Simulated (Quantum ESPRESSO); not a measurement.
**KTaO3 (Pm-3m): potentials for phonons**

Wanted: the same phonon run on KTaO3 (Pm-3m) at several levels.

Main program and level: Quantum ESPRESSO 7.5; DFT LDA, scalar-relativistic, plane waves, PseudoDojo norm-conserving pseudopotentials.

## (1) Starting point

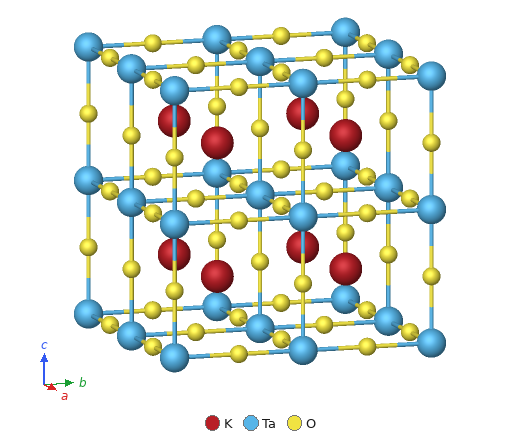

Start, viewed slightly off an axis; potassium red, tantalum blue, oxygen yellow. 2×2×2 cells are drawn. Some periodic images of atoms are drawn too.

## (2) A first look

Before anything dear is run, a loose run with smearing shows whether this is a metal and how far the cell is from rest.

probe.in

```
 &control
    calculation='scf',
    prefix='x',
    outdir='./tmp',
    pseudo_dir='./pseudo',
    tprnfor=.true.,
    tstress=.true.,
    verbosity='high',
 /
 &system
    ibrav=1,
    celldm(1)=7.5367947,
    nat=5,
    ntyp=3,
    ecutwfc=84.0,
    occupations='smearing',
    smearing='gaussian',
    degauss=0.01,
 /
 &electrons
    conv_thr=1.0d-07,
    mixing_beta=0.7,
    electron_maxstep=100,
 /
ATOMIC_SPECIES
 K      39.0983  K.upf
 Ta    180.9479  Ta.upf
 O      15.9990  O.upf
ATOMIC_POSITIONS crystal
 K      0.500000000   0.500000000   0.500000000
 Ta     0.000000000   0.000000000   0.000000000
 O      0.500000000   0.000000000   0.000000000
 O      0.000000000   0.500000000   0.000000000
 O      0.000000000   0.000000000   0.500000000
K_POINTS automatic
 4 4 4 0 0 0
```

Started as:

```sh
> OMP_NUM_THREADS=1 mpirun -n 4 pw.x -nk 4 -in probe.in > probe.out
```

The program printed:

```text
[banners, grids, parts of the stress and lines that vanish by symmetry left out]
Program PWSCF v.7.5
     bravais-lattice index     =            1
     lattice parameter (alat)  =       7.5368  a.u.
[...]
kinetic-energy cutoff     =      84.0000  Ry
     charge density cutoff     =     336.0000  Ry
     scf convergence threshold =      1.0E-07
[...]
Exchange-correlation= SLA  PW   NOGX NOGC
                           (   1   4   0   0   0   0   0)
[...]
48 Sym. Ops., with inversion, found
[...]
(     0          1          0      )
                  (     0          0          1      )
[...]
(  0.0000000  1.0000000  0.0000000 )
                  (  0.0000000  0.0000000  1.0000000 )
[...]
(     0         -1          0      )
                  (     0          0          1      )
[...]
( -1.0000000  0.0000000  0.0000000 )
                  (  0.0000000  1.0000000  0.0000000 )
[...]
number of k points=    10  Gaussian smearing, width (Ry)=  0.0100
[...]
End of self-consistent calculation
[...]
the Fermi energy is     9.2972 ev
!    total energy              =    -289.77281902 Ry
[...]
convergence has been achieved in   8 iterations
[...]
atom    1 type  1   force =     0.00000000    0.00000000    0.00000000
     atom    2 type  2   force =     0.00000000    0.00000000    0.00000000
     atom    3 type  3   force =     0.00000000    0.00000000    0.00000000
     atom    4 type  3   force =     0.00000000    0.00000000    0.00000000
     atom    5 type  3   force =     0.00000000    0.00000000    0.00000000
[...]
Total force =     0.000000     Total SCF correction =     0.000000
[...]
total   stress  (Ry/bohr**3)                   (kbar)     P=      -76.04
[...]
XML data file, charge density, pseudopotentials, collected wavefunctions

   JOB DONE.
```

It took 6.8 s on 4 MPI ranks of Arm Neoverse V1, shared host.

This step gave:

```
volume per atom   : 12.69 Å³
pressure          : -7.604 GPa
gap on the k-mesh : 2.071 eV
```

A gap of 2.1 eV opens on this mesh, so the crystal is taken as an insulator; the start stands at -7.6 GPa.

## (3) Relaxing the cell and atoms

The relaxation runs at a cutoff a fifth above that of the response, since stress converges more slowly with the basis than frequencies do. Forces and stress are brought to rest with tight thresholds.

relax.in

```
 &control
    calculation='vc-relax',
    prefix='x',
    outdir='./tmp',
    pseudo_dir='./pseudo',
    tprnfor=.true.,
    tstress=.true.,
    forc_conv_thr=2.0d-05,
    etot_conv_thr=1.0d-07,
    nstep=40,
 /
 &system
    ibrav=1,
    celldm(1)=7.5367947,
    nat=5,
    ntyp=3,
    ecutwfc=101,
    occupations='fixed',
    nbnd=22,
 /
 &electrons
    conv_thr=1.0d-11,
    mixing_beta=0.7,
    electron_maxstep=100,
 /
 &ions
 /
 &cell
    press_conv_thr=0.2,
 /
ATOMIC_SPECIES
 K      39.0983  K.upf
 Ta    180.9479  Ta.upf
 O      15.9990  O.upf
ATOMIC_POSITIONS crystal
 K      0.500000000   0.500000000   0.500000000
 Ta     0.000000000   0.000000000   0.000000000
 O      0.500000000   0.000000000   0.000000000
 O      0.000000000   0.500000000   0.000000000
 O      0.000000000   0.000000000   0.500000000
K_POINTS automatic
 6 6 6 0 0 0
```

Started as:

```sh
> OMP_NUM_THREADS=1 mpirun -n 4 pw.x -nk 4 -in relax.in > relax.out
```

The program printed:

```text
[banners, grids, parts of the stress and lines that vanish by symmetry left out]
[banner, memory and clock lines left out]
Program PWSCF v.7.5

[...]
kinetic-energy cutoff     =     101.0000  Ry
     charge density cutoff     =     404.0000  Ry
     scf convergence threshold =      1.0E-11
[...]
energy convergence thresh.=      1.0E-07
     force convergence thresh. =      2.0E-05
     press convergence thresh. =      2.0E-01
     Exchange-correlation= SLA  PW   NOGX NOGC
                           (   1   4   0   0   0   0   0)
[...]
48 Sym. Ops., with inversion, found
[...]
number of k points=    20
[...]
End of self-consistent calculation
[...]
highest occupied, lowest unoccupied level (ev):     8.3724   10.4596
!    total energy              =    -289.77468388 Ry
[...]
convergence has been achieved in  16 iterations
[...]
atom    1 type  1   force =     0.00000000    0.00000000    0.00000000
     atom    2 type  2   force =     0.00000000    0.00000000    0.00000000
     atom    3 type  3   force =     0.00000000    0.00000000    0.00000000
     atom    4 type  3   force =     0.00000000    0.00000000    0.00000000
     atom    5 type  3   force =     0.00000000    0.00000000    0.00000000
     Total force =     0.000000     Total SCF correction =     0.000000
[...]
total   stress  (Ry/bohr**3)                   (kbar)     P=      -76.34
[...]
number of bfgs steps    =   0
[...]
CELL_PARAMETERS (alat=  7.53679470)
[...]
ATOMIC_POSITIONS (crystal)
K                0.5000000000        0.5000000000        0.5000000000
Ta               0.0000000000        0.0000000000        0.0000000000
O                0.5000000000        0.0000000000        0.0000000000
O                0.0000000000        0.5000000000        0.0000000000
[...]
New effective cutoffs (rho, wfc):  414.48  103.64
[...]
End of self-consistent calculation
[...]
highest occupied, lowest unoccupied level (ev):     8.9195   11.0883
!    total energy              =    -289.77892343 Ry
[...]
convergence has been achieved in  11 iterations
[...]
atom    1 type  1   force =     0.00000000    0.00000000    0.00000000
     atom    2 type  2   force =     0.00000000    0.00000000    0.00000000
     atom    3 type  3   force =     0.00000000    0.00000000    0.00000000
     atom    4 type  3   force =     0.00000000    0.00000000    0.00000000
     atom    5 type  3   force =     0.00000000    0.00000000    0.00000000
     Total force =     0.000000     Total SCF correction =     0.000000
[...]
total   stress  (Ry/bohr**3)                   (kbar)     P=        3.39
[...]
number of bfgs steps    =   1
[...]
CELL_PARAMETERS (alat=  7.53679470)
[...]
ATOMIC_POSITIONS (crystal)
[...]
New effective cutoffs (rho, wfc):  414.03  103.53
[...]
End of self-consistent calculation
[...]
highest occupied, lowest unoccupied level (ev):     8.8963   11.0617
!    total energy              =    -289.77893065 Ry
[...]
convergence has been achieved in  10 iterations
[...]
atom    1 type  1   force =     0.00000000    0.00000000    0.00000000
     atom    2 type  2   force =     0.00000000    0.00000000    0.00000000
     atom    3 type  3   force =     0.00000000    0.00000000    0.00000000
     atom    4 type  3   force =     0.00000000    0.00000000    0.00000000
[...]
Total force =     0.000000     Total SCF correction =     0.000000
[...]
total   stress  (Ry/bohr**3)                   (kbar)     P=       -0.23
[...]
number of bfgs steps    =   2
[...]
CELL_PARAMETERS (alat=  7.53679470)
[...]
ATOMIC_POSITIONS (crystal)
[...]
New effective cutoffs (rho, wfc):  414.06  103.53
[...]
End of self-consistent calculation
[...]
highest occupied, lowest unoccupied level (ev):     8.8978   11.0634
!    total energy              =    -289.77893068 Ry
[...]
convergence has been achieved in   6 iterations
[...]
atom    3 type  3   force =     0.00000000    0.00000000    0.00000000
     atom    4 type  3   force =     0.00000000    0.00000000    0.00000000
     atom    5 type  3   force =     0.00000000    0.00000000    0.00000000
     Total force =     0.000000     Total SCF correction =     0.000000
[...]
total   stress  (Ry/bohr**3)                   (kbar)     P=       -0.00
[...]
bfgs converged in   4 scf cycles and   3 bfgs steps
[...]
End of BFGS Geometry Optimization
     Final enthalpy           =    -289.7789306780 Ry
     File ./tmp/x.bfgs deleted, as requested
[...]
CELL_PARAMETERS (alat=  7.53679470)
[...]
ATOMIC_POSITIONS (crystal)
[...]
O                0.0000000000        0.5000000000        0.0000000000
O                0.0000000000        0.0000000000        0.5000000000
[...]
Final scf calculation at the relaxed structure.
[...]
kinetic-energy cutoff     =     101.0000  Ry
     charge density cutoff     =     404.0000  Ry
     scf convergence threshold =      1.0E-13
[...]
press convergence thresh. =      2.0E-01
     Exchange-correlation= SLA  PW   NOGX NOGC
                           (   1   4   0   0   0   0   0)
[...]
48 Sym. Ops., with inversion, found
[...]
number of k points=    20
[...]
End of self-consistent calculation
[...]
highest occupied, lowest unoccupied level (ev):     8.8978   11.0634
!    total energy              =    -289.77892190 Ry
[...]
convergence has been achieved in  18 iterations
[...]
atom    1 type  1   force =     0.00000000    0.00000000    0.00000000
     atom    2 type  2   force =     0.00000000    0.00000000    0.00000000
     atom    3 type  3   force =     0.00000000    0.00000000    0.00000000
     atom    4 type  3   force =     0.00000000    0.00000000    0.00000000
     atom    5 type  3   force =     0.00000000    0.00000000    0.00000000
     Total force =     0.000000     Total SCF correction =     0.000000
[...]
total   stress  (Ry/bohr**3)                   (kbar)     P=       -0.01
[...]
XML data file, charge density, pseudopotentials, collected wavefunctions
```

The job ended after 92 s (4 MPI ranks; 6.1 min of CPU time).

The steps of the relaxation:

```tsv
step	energy less that of the first step (eV)	largest force (eV/Å)	pressure (GPa)	volume (Å³)
1	0.0000	0.0000	-7.63	63.44
2	-0.0577	0.0000	0.34	61.00
3	-0.0578	0.0000	-0.02	61.10
4	-0.0578	0.0000	0.00	61.10
5	-0.0577	0.0000	0.00	61.10
```

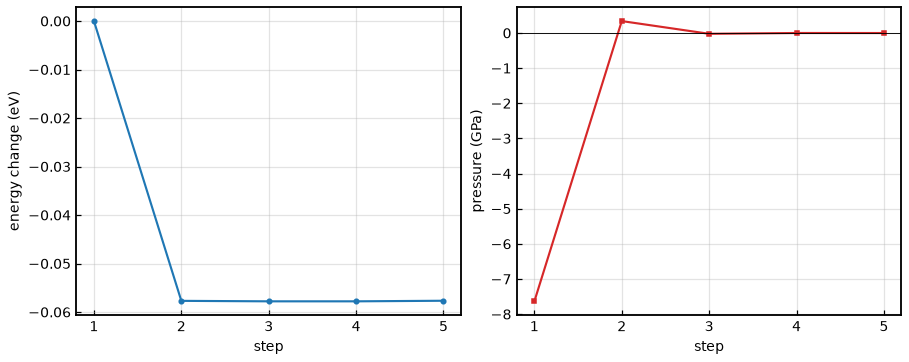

Energy and pressure along the relaxation.

```tsv
conventional cell, symmetrised	before	after	change
a (Å)	3.988	3.939	-1.2 %
b (Å)	3.988	3.939	-1.2 %
c (Å)	3.988	3.939	-1.2 %
volume (Å³/atom)	12.69	12.22	-3.7 %
```

The relaxed structure:

```xyz
5
Lattice="3.9386 0.0000 0.0000 0.0000 3.9386 0.0000 0.0000 0.0000 3.9386" Properties=species:S:1:pos:R:3 pbc="T T T"
K     1.9693    1.9693    1.9693
Ta    0.0000    0.0000    0.0000
O     1.9693    0.0000    0.0000
O     0.0000    1.9693    0.0000
O     0.0000    0.0000    1.9693
```

The last row of the table of steps is pw.x's closing run on a basis chosen anew for the final cell, so its energy can jump.

This step gave:

```
volume per atom   : 12.22 Å³
pressure          : -0.001 GPa
gap on the k-mesh : 2.166 eV
```

The volume changes by -3.7 % from the cell with which this run began.

## (4) Ground state

The response is built on this ground state, so it is converged far tighter than an energy would need. With a gap, occupations are fixed, which also allows the response to an electric field.

scf.in

```
 &control
    calculation='scf',
    prefix='x',
    outdir='./tmp',
    pseudo_dir='./pseudo',
    tprnfor=.true.,
    tstress=.true.,
 /
 &system
    ibrav=1,
    celldm(1)=7.44281436,
    nat=5,
    ntyp=3,
    ecutwfc=84.0,
    occupations='fixed',
    nbnd=22,
 /
 &electrons
    conv_thr=1.0d-12,
    mixing_beta=0.7,
    electron_maxstep=100,
 /
ATOMIC_SPECIES
 K      39.0983  K.upf
 Ta    180.9479  Ta.upf
 O      15.9990  O.upf
ATOMIC_POSITIONS crystal
 K      0.500000000   0.500000000   0.500000000
 Ta     0.000000000   0.000000000   0.000000000
 O      0.500000000   0.000000000   0.000000000
 O      0.000000000   0.500000000   0.000000000
 O      0.000000000   0.000000000   0.500000000
K_POINTS automatic
 6 6 6 0 0 0
```

Started as:

```sh
> OMP_NUM_THREADS=1 mpirun -n 4 pw.x -nk 4 -in scf.in > scf.out
```

The program printed:

```text
[banners, grids, parts of the stress and lines that vanish by symmetry left out]
[banner, memory and clock lines left out]
Program PWSCF v.7.5

[...]
kinetic-energy cutoff     =      84.0000  Ry
     charge density cutoff     =     336.0000  Ry
     scf convergence threshold =      1.0E-12
[...]
Exchange-correlation= SLA  PW   NOGX NOGC
                           (   1   4   0   0   0   0   0)
[...]
48 Sym. Ops., with inversion, found
[...]
number of k points=    20
[...]
End of self-consistent calculation
[...]
highest occupied, lowest unoccupied level (ev):     8.8977   11.0634
!    total energy              =    -289.77882468 Ry
[...]
convergence has been achieved in  19 iterations
[...]
atom    1 type  1   force =     0.00000000    0.00000000    0.00000000
     atom    2 type  2   force =     0.00000000    0.00000000    0.00000000
     atom    3 type  3   force =     0.00000000    0.00000000    0.00000000
     atom    4 type  3   force =     0.00000000    0.00000000    0.00000000
     atom    5 type  3   force =     0.00000000    0.00000000    0.00000000
     Total force =     0.000000     Total SCF correction =     0.000000
[...]
total   stress  (Ry/bohr**3)                   (kbar)     P=       -0.29
[...]
XML data file, charge density, pseudopotentials, collected wavefunctions
```

It took 22 s on 4 MPI ranks.

Numbers from this step:

* pressure: -0.02900 GPa

The cell stands at -0.029 GPa, close enough for phonons.

(Continued in part 2 of 3.)

[Host names and launcher messages were left out of these logs when they were recorded.]

[Logs are printed without paths, hosts, clocks, repeated set-up lines and the standing remarks that a program may print on its own settings, such as how far it seeks lower states.]

[Hosts, paths, dates, database ids (printed as entryN), source tags and the programs' standing remarks are cut or masked in the printed files.]
